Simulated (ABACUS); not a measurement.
System: BiOBr, space group P4/nmm, 6 atoms in the cell.

```
Bi Br O
1.0
     3.91600    0.00000    0.00000
     0.00000    3.91600    0.00000
     0.00000    0.00000    8.07700
Bi Br O
2 2 2
Direct
  0.50000 0.00000 0.84600
  0.00000 0.50000 0.15400
  0.50000 0.00000 0.34700
  0.00000 0.50000 0.65300
  0.50000 0.50000 0.00000
  0.00000 0.00000 0.00000
```

Computed with ABACUS 3.10.1: PBEsol, PseudoDojo NC SR 0.4.1 PBEsol standard, no spin polarisation, no spin-orbit coupling, 1143 eV cutoff, Fermi-Dirac smearing of 0.05 eV.

Predict the main features of the band structure. The path is Γ–X–M–Γ–Z–R–A–Z|X–R|M–A.

The bands leave a gap. The gap along this path is 2.07 eV and indirect, from the valence-band top between Z and R to the conduction-band bottom at Z; the smallest direct gap is 2.27 eV, at Z. The top valence band spans 1.1 eV and the lowest conduction band 2.3 eV. The direct gaps are 3.00 eV at Γ, 4.41 eV at X and 4.98 eV at A.

The density is read from an earlier self-consistent run, whose mesh may be coarse. Spin-orbit coupling is left out, which matters for Bi and Br.

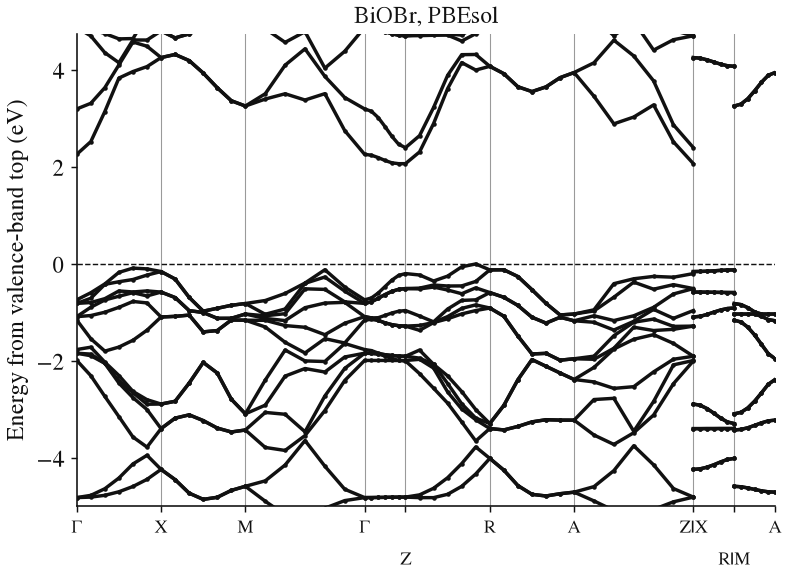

Band structure. Energies are counted from the top of the valence band. The path has few k points, so lines between them are rough.

The ABACUS run behind this (6 atoms in its input, one SCF iteration) took 2 min of wall time on 4 MPI ranks of Intel Xeon at 2.5 GHz (Skylake/Cascade Lake). Command: `OMP_NUM_THREADS=1 mpirun -np 4 abacus > log`. The host was shared with other jobs.
